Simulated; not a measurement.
## ZrO2 (P2_1/c): V_Zr, q = −2

Wanted: the geometry of V_Zr at charge −2 in ZrO2 (P2_1/c), and the states that it brings. We take a cell of 96 host atoms with 1 Zr taken out.

Method: plane-wave PAW DFT, r2SCAN; relaxation and single points of a defect supercell at fixed charge in a uniform background.

### Step 1. Starting point

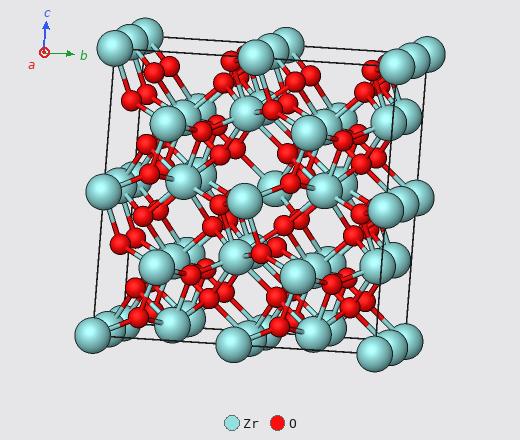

The starting structure, seen slightly off an axis (zirconium light teal, oxygen red). Bonds to atoms that aren't drawn are left out. Some periodic images of atoms are drawn too.

The cell holds 95 atoms: 31 Zr and 64 O. Its edges and angles: a = 10.304 Å, b = 10.454 Å, c = 10.658 Å, α = 90.0°, β = 99.4°, γ = 90.0°. It derives from ZrO2 (space group P2_1/c). Nearest the centre at fractional (0.638, 0.521, 0.605): O89 at 2.05 Å, O24 at 2.07 Å, O68 at 2.15 Å, O77 at 2.16 Å, O90 at 2.17 Å, O92 at 2.26 Å, O58 at 2.27 Å, Zr1 at 3.35 Å. The cell carries charge −2.

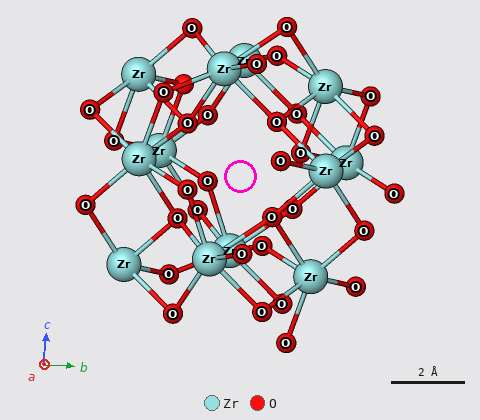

The atoms within 5 Å of the centre. A ring marks the centre wherever it is empty.

The host's dielectric constants go in as inputs: principal values (4.99, 5.46, 5.48) for the electrons alone, principal values (17.55, 22.75, 24.92) with the ions, computed on the host (DFPT, PBEsol, on the r2SCAN cell), and a cell off the functional's own equilibrium shifts the ionic part.

The cell's shortest repeat is 10.3 Å.

### Step 2. Geometry, r2SCAN

Each atom starts 0.05 Å or so off its site in a random direction. Forces are taken at one point at (¼, ¼, ¼). The cell holds 2 electrons more than the neutral one, with a uniform background that keeps it neutral on the whole.

qm2.relax/input.yaml reads:

```yaml
crystal:
  lattice:
    - [10.30448695, 0.0, 0.0035282]
    - [0.0, 10.45403707, 0.0]
    - [-1.74354139, 0.0, 10.51483533]
  atoms:
    - { symbol: Zr, position: [0.36192815, 0.47894413, 0.39512011] }
    - { symbol: Zr, position: [0.36192815, 0.27105587, 0.14512011] }
[... 7 atom lines left out ...]
    - { symbol: O, position: [0.22480158, 0.37131398, 0.48895344] }
    - { symbol: O, position: [0.46539761, 0.33315555, 0.32798759] }
[... 1 atom line left out ...]
    - { symbol: Zr, position: [0.36192815, 0.47894413, 0.89512011] }
    - { symbol: Zr, position: [0.36192815, 0.27105587, 0.64512011] }
[... 5 atom lines left out ...]
    - { symbol: O, position: [0.22480158, 0.37868602, 0.73895344] }
[... 2 atom lines left out ...]
    - { symbol: O, position: [0.46539761, 0.33315555, 0.82798759] }
    - { symbol: O, position: [0.46539761, 0.41684445, 0.57798759] }
[... 4 atom lines left out ...]
    - { symbol: O, position: [0.03460239, 0.58315555, 0.42201241] }
[... 3 atom lines left out ...]
    - { symbol: O, position: [0.27519842, 0.62131398, 0.26104656] }
[... 1 atom line left out ...]
    - { symbol: O, position: [0.46539761, 0.83315555, 0.32798759] }
[... 2 atom lines left out ...]
    - { symbol: Zr, position: [0.36192815, 0.77105587, 0.64512011] }
[... 2 atom lines left out ...]
    - { symbol: O, position: [0.03460239, 0.58315555, 0.92201241] }
    - { symbol: O, position: [0.03460239, 0.66684445, 0.67201241] }
    - { symbol: O, position: [0.27519842, 0.62868602, 0.51104656] }
[... 1 atom line left out ...]
    - { symbol: O, position: [0.27519842, 0.62131398, 0.76104656] }
[... 1 atom line left out ...]
    - { symbol: O, position: [0.46539761, 0.83315555, 0.82798759] }
    - { symbol: O, position: [0.46539761, 0.91684445, 0.57798759] }
    - { symbol: Zr, position: [0.86192815, 0.47894413, 0.39512011] }
[... 1 atom line left out ...]
    - { symbol: Zr, position: [0.63807185, 0.22894413, 0.35487989] }
[... 4 atom lines left out ...]
    - { symbol: O, position: [0.72480158, 0.37868602, 0.23895344] }
[... 1 atom line left out ...]
    - { symbol: O, position: [0.72480158, 0.37131398, 0.48895344] }
[... 2 atom lines left out ...]
    - { symbol: Zr, position: [0.86192815, 0.47894413, 0.89512011] }
    - { symbol: Zr, position: [0.86192815, 0.27105587, 0.64512011] }
    - { symbol: Zr, position: [0.63807185, 0.22894413, 0.85487989] }
[... 2 atom lines left out ...]
    - { symbol: O, position: [0.53460239, 0.16684445, 0.67201241] }
    - { symbol: O, position: [0.77519842, 0.12868602, 0.51104656] }
    - { symbol: O, position: [0.72480158, 0.37868602, 0.73895344] }
    - { symbol: O, position: [0.77519842, 0.12131398, 0.76104656] }
    - { symbol: O, position: [0.72480158, 0.37131398, 0.98895344] }
    - { symbol: O, position: [0.96539761, 0.33315555, 0.82798759] }
    - { symbol: O, position: [0.96539761, 0.41684445, 0.57798759] }
[... 2 atom lines left out ...]
    - { symbol: Zr, position: [0.63807185, 0.72894413, 0.35487989] }
[... 1 atom line left out ...]
    - { symbol: O, position: [0.53460239, 0.58315555, 0.42201241] }
    - { symbol: O, position: [0.53460239, 0.66684445, 0.17201241] }
    - { symbol: O, position: [0.77519842, 0.62868602, 0.01104656] }
[... 1 atom line left out ...]
    - { symbol: O, position: [0.77519842, 0.62131398, 0.26104656] }
    - { symbol: O, position: [0.72480158, 0.87131398, 0.48895344] }
[... 3 atom lines left out ...]
    - { symbol: Zr, position: [0.86192815, 0.77105587, 0.64512011] }
    - { symbol: Zr, position: [0.63807185, 0.72894413, 0.85487989] }
    - { symbol: O, position: [0.53460239, 0.58315555, 0.92201241] }
    - { symbol: O, position: [0.53460239, 0.66684445, 0.67201241] }
    - { symbol: O, position: [0.77519842, 0.62868602, 0.51104656] }
    - { symbol: O, position: [0.72480158, 0.87868602, 0.73895344] }
    - { symbol: O, position: [0.77519842, 0.62131398, 0.76104656] }
[... 2 atom lines left out ...]
    - { symbol: O, position: [0.96539761, 0.91684445, 0.57798759] }
  host:
    repeats: [2, 2, 2]
    atoms:
      - { symbol: Zr, position: [0.72385629, 0.95788826, 0.79024022] }
      - { symbol: Zr, position: [0.72385629, 0.54211174, 0.29024022] }
      # ... 10 more atoms of the perfect host
total_charge: -2
basis:
  ecutwfc: 500
  xc_grid: 2
hamiltonian:
  xc: r2scan
  pseudopotentials: { kind: paw, paw: { folder: soft_1 } }
kpoints:
  mp_grid: { grid: [1, 1, 1], shift: [0.25, 0.25, 0.25] }
scf:
  occupations: { method: fixed }
  max_iter: 60
output:
  forces: true
  charged_corrections:
    epsilon: [[5.41, 0.0, 0.17], [0.0, 5.46, 0.0], [0.17, 0.0, 5.06]]
    static_epsilon: [[24.57, 0.0, 1.56], [0.0, 22.75, 0.0], [1.56, 0.0, 17.9]]
    defect_position: [0.638072, 0.521056, 0.60488]
relax:
  f_tol: 0.02
  max_steps: 80
  random_displacement: { amplitude: 0.05, seed: 8815 }
checkpoint:
  write: "../qm2.relax.run"
  compress: false
  write_wavefunctions: true
  write_every: 100000
```

On the command line:

```sh
dft run input.yaml --threads 32 --pin off --max-ram 56524MiB --backend cuda --events-out ev --progress --plain --runs-dir out --max-vram 78GiB
```

Log:

```text
Engine: dft, aarch64-unknown-linux-gnu
[...]
Pseudopotential: Zr, paw, valence charge 12, recommended cutoff 500 eV (meta_gga), soft_1/Zr.paw
Pseudopotential: O, paw, valence charge 6, recommended cutoff 500 eV (meta_gga), soft_1/O.paw
Functional definition: r2SCAN
[...]
Crystal: 95 atoms, lattice volume = 1132.759 Å³
Basis set: ecut = 500 eV, 28759 PW (Γ), exchange–correlation on 160×160×160 points (8 copies of the dense FFT grid, shifted against one another)
Bands: 474, of which v1, the nominal top of the filled ones, is band 379 counted from 1 (378 counted from 0)
[...]
k-points: 1
[...]
Functional: x = r2scan, c = r2scan; τ floored in thin density (d = 2e-4 eV/Å³)
[...]
SCF iter   2: F=—  HF=-166587.038233 eV  |F-HF|=—  |Δ(HF+E_count)|=    2.73e0  Δρ=4.83e-2  dr2=2.59e1  dr2_τ=2.32e0  ethr=3.10e-3  ⟨swp⟩=3.0  Hψ=765  notcnv=0  defer=91
[...]
SCF iter  46: F=-166587.589279 eV  HF=-166587.589280 eV  |F-HF|=8.66e-7  |Δ(HF+E_count)|=   3.52e-8  Δρ=8.16e-6  dr2=9.93e-7  dr2_τ=1.42e-8  ethr=1.32e-9  ⟨swp⟩=2.0  Hψ=862  notcnv=0
SCF 1 converged in 46 iterations: F = -166587.589279 eV  dr2 = 9.93e-7
[...]
relax step   1: F+E_penalty+E_count = -166587.58927864 eV  Δ(F+E_penalty+E_count) = +0.000e0 eV  max|allowed force component| = 3.080e0 eV/Å  Δτ_max = 0.0000 Å  (46 SCF iters, dr2 threshold 1.00e-5 eV [...]
[...]
relax step   3: F+E_penalty+E_count = -166591.16109704 eV  Δ(F+E_penalty+E_count) = -4.718e-1 eV  max|allowed force component| = 2.914e-1 eV/Å  Δτ_max = 0.2000 Å  (19 SCF iters, dr2 threshold 3.30e-5  [...]
[...]
SCF 10 converged in 16 iterations: F = -166591.273085 eV  dr2 = 8.10e-7
[...]
SCF 14 converged in 17 iterations: F = -166591.274414 eV  dr2 = 5.89e-8
[...]
SCF 15 converged in 5 iterations: F = -166591.274414 eV  dr2 = 6.15e-8
[...]
```

Wall time 20 s (1 × NVIDIA GB200 with 32 threads of Arm Neoverse V2, shared host); peak memory 2.1 GiB.

Step by step:

```tsv
step	energy less that of the first step (eV)	largest force component (eV/Å)
1	0.0000	3.0797
3	-3.5718	0.2914
5	-3.6660	0.1833
7	-3.6803	0.0704
9	-3.6825	0.0577
11	-3.6842	0.0276
13	-3.6849	0.0134
14	-3.6851	0.0112
```

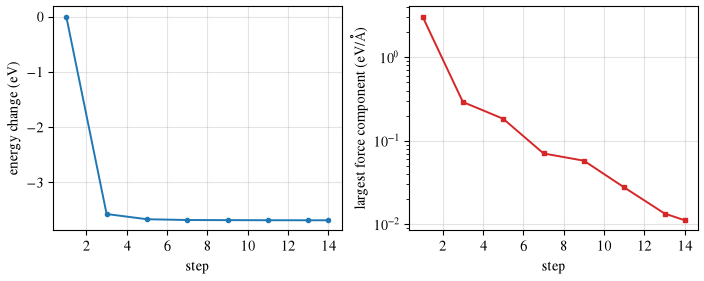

Energy and largest force along the relaxation.

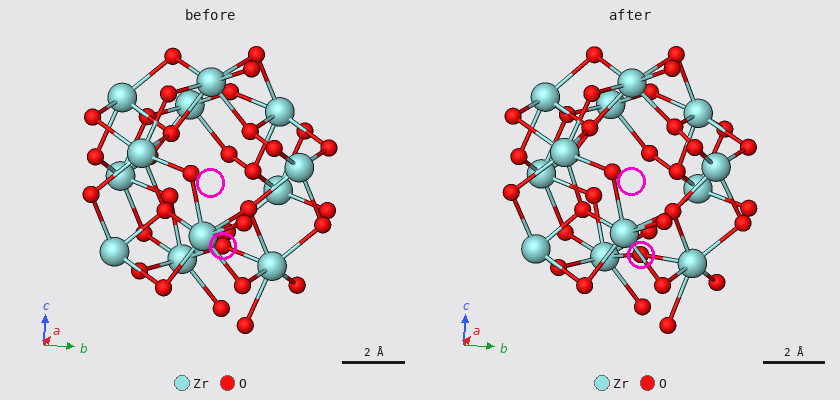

Before and after: the atoms that start within 5 Å of the centre. O77, which moves most, is ringed if it is among them. A ring with no atom in it marks the empty centre.

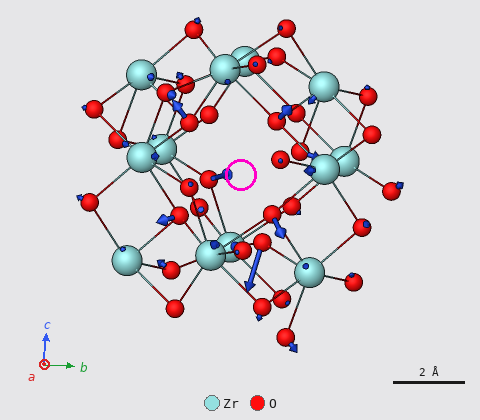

Displacements in the relaxation from the typed sites near the centre, exaggerated, the mean shift taken out; the longest in the cell stands for 0.38 Å. A ring marks the centre wherever it is empty.

The atoms that moved most (Å, from the sites as typed, ahead of the random displacement, the mean shift of all atoms taken out):

```tsv
atom	dx	dy	dz	length
O77	0.078	-0.082	-0.365	0.382
O24	-0.310	0.130	0.040	0.339
O90	0.175	0.108	-0.152	0.256
O92	0.144	0.107	0.118	0.215
O68	0.075	-0.111	0.145	0.197
O58	0.118	-0.133	-0.047	0.184
O89	0.002	0.127	-0.036	0.132
Zr86	-0.063	-0.101	-0.018	0.120
```

The largest force component ends at 0.0112 eV/Å, within the tolerance of 0.02 eV/Å. The energy fell by 3.69 eV, counted from the randomly displaced start.

The atoms nearest to the centre after the run:

```tsv
atom	distance (Å)
O89	2.137
O24	2.268
O68	2.342
O90	2.432
O58	2.443
O77	2.458
O92	2.464
Zr1	3.273
```

### Step 3. Single point

The relaxed structure is kept and the sampling changed to a 2×2×2 shifted mesh. This run also reports how far each state near the gap is spread.

The sampling is now a 2×2×2 shifted mesh.

qm2.point/input.yaml reads:

```yaml
crystal:
  checkpoint: "../qm2.relax.run"
  host: checkpoint
total_charge: -2
basis:
  ecutwfc: 500
  xc_grid: 2
hamiltonian:
  xc: r2scan
  pseudopotentials: { kind: paw, paw: { folder: soft_1 } }
kpoints:
  mp_grid: { grid: [2, 2, 2], shift: [0.5, 0.5, 0.5] }
scf:
  occupations: { method: fermi_dirac, width: 0.01 }
  max_iter: 60
output:
  forces: true
  eigenvalues: true
  charged_corrections:
    epsilon: [[5.41, 0.0, 0.17], [0.0, 5.46, 0.0], [0.17, 0.0, 5.06]]
    static_epsilon: [[24.57, 0.0, 1.56], [0.0, 22.75, 0.0], [1.56, 0.0, 17.9]]
    defect_position: [0.638072, 0.521056, 0.60488]
  eigenstates: { localisation: true }
  populations: true
checkpoint:
  read: "../qm2.relax.run"
  write: "../qm2.point.run"
  compress: false
  write_wavefunctions: false
  write_every: 100000
```

Log:

```text
crystal.checkpoint: the structure is that of <dir>, a `relax` run, at its step 14: its result, under r2scan at a charge of -2 e; 95 atoms read, 0 with a starting moment; crystal.structure_sha256 for t [...]
[...]
Crystal: 95 atoms, lattice volume = 1132.759 Å³
Basis set: ecut = 500 eV, 28759 PW (Γ), exchange–correlation on 160×160×160 points (8 copies of the dense FFT grid, shifted against one another)
Bands: 474, of which v1, the nominal top of the filled ones, is band 379 counted from 1 (378 counted from 0)
[...]
SCF iter   2: F=—  HF=-166591.277053 eV  |F-HF|=—  |Δ(HF+E_count)|=   6.80e-3  Δρ=1.18e-3  dr2=1.99e-2  dr2_τ=2.16e-3  ethr=2.66e-5  ⟨swp⟩=1.0  Hψ=1896  notcnv=0
[...]
SCF iter  13: F=—  HF=-166591.275201 eV  |F-HF|=—  |Δ(HF+E_count)|=   6.41e-8  Δρ=4.61e-6  dr2=3.11e-7  dr2_τ=1.31e-8  ethr=1.06e-10  ⟨swp⟩=2.0  Hψ=2581  notcnv=0
SCF iter  14: F=—  HF=-166591.275201 eV  |F-HF|=—  |Δ(HF+E_count)|=   3.41e-8  Δρ=2.81e-6  dr2=1.14e-7  dr2_τ=3.72e-9  ethr=4.11e-11  ⟨swp⟩=2.0  Hψ=2576  notcnv=0
[...]
SCF 1 converged in 15 iterations: F = -166591.275201 eV  dr2 = 5.34e-8
[...]
SCF converged after 15 iterations
[...]
--- Löwdin populations: 95 sites ---
[...]
spilling = 0.004209 (of n_electrons = 758.000000)
[...]
```

Run time: 6.2 s. Hardware: 1 × NVIDIA GB200 with 32 threads; peak memory 3.1 GiB; 45 s of CPU time.

Under r2SCAN at a 2×2×2 shifted mesh the largest force component on this structure is 0.12 eV/Å, so it isn't at rest in these settings.

States next to the filling edge at the first k-point, on the run's own zero (eigenstates.tsv). The participation number counts the atoms that a state is spread over, of 95; bands count from 0.

```tsv
spin	band	energy (eV)	occupation	participation	largest share on	share
both	373	9.323	2.00	27.5	O77	0.12
both	374	9.368	2.00	23.0	O68	0.12
both	375	9.402	2.00	15.9	O89	0.20
both	376	9.463	2.00	24.6	O92	0.08
both	377	9.492	2.00	28.7	O92	0.09
both	378	9.559	1.92	24.6	O24	0.10
both	379	9.617	0.14	12.6	O24	0.18
both	380	13.925	0.00	47.5	Zr52	0.05
both	381	14.036	0.00	50.8	Zr73	0.06
both	382	14.137	0.00	49.6	Zr4	0.06
both	383	14.210	0.00	46.4	Zr2	0.05
```

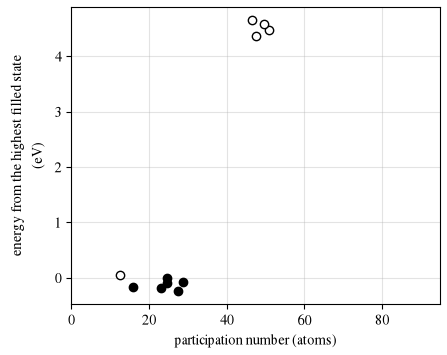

States next to the filling edge at the first k-point: energy against spread. Filled marks are occupied, open marks empty.

From the caveats of place-levels on the r2SCAN run of this state at a 2×2×2 shifted mesh, each cut to its opening words:

- charge −2: it parts from the run at its places by a charge that spreads by about 3.6 Å along one vector (1.8 Å or more is wide), by its potential at epsilon [[5.41, 0, [...]
- charge −2: its displacements don't fall off away from the defect: farther atoms stand 0.021 Å off the host's places

### Step 4. Summary of results

| Quantity | Value |
| --- | --- |
| charge | −2 |
| total moment | none, the run has no spin polarisation |
| energy over the lowest state of this charge, uncorrected | 0.71 eV |
| energy gained in the first finished relaxation of this state as set up | 3.69 eV, from the randomly displaced start |
| largest displacement from the ideal sites | 0.38 Å |
| atoms nearest to the centre | O 2.14, O 2.27, O 2.34, O 2.43, O 2.44, O 2.46, O 2.46 Å |
| correction by place-levels, image charge and alignment (r2SCAN) | 1.14 eV |
| states at the filling edge | filled in part |

What this shows: At charge −2 the cell relaxes by 3.69 eV from its start (a figure that depends in part on that start) in its first finished relaxation; after the last one (r2SCAN) atoms stand up to 0.38 Å from the ideal sites. place-levels (r2SCAN) holds charge −2 at 2 μB (lowest) and 0 μB (0.76 eV over the lowest), and puts (−1/−2) at 0.56 eV and (−2/−3) at 0.62 eV above the valence top, with a gap of 4.16 eV. Another run of this charge, with another spin or start, lies 0.71 eV lower under r2SCAN at a 2×2×2 shifted mesh, so this is not the ground state. The energy fell by 3.685 eV from the randomly displaced start; against the sites as typed, O77 ends farthest off, by 0.38 Å, once the mean shift is taken out. Under r2SCAN at a 2×2×2 shifted mesh, some levels at the filling edge are filled in part, under a smearing of 0.01 eV. Limits: r2SCAN makes the gap too small and tends to spread out bound carriers; force components of up to 0.12 eV/Å remain in a run at the final settings.

[Logs are printed without paths, hosts, clocks, repeated set-up lines and the standing remarks that a program may print on its own settings, such as how far it seeks lower states.]

[Hosts, paths, dates, database ids (printed as entryN), source tags and the programs' standing remarks are cut or masked in the printed files.]

[A defect's name tells the site on which it was built; relaxed atoms can leave that site.]

[For some hosts the program warned that the k-mesh of the response run may be too coarse for force constants and the static dielectric constant; such warnings are not shown here.]
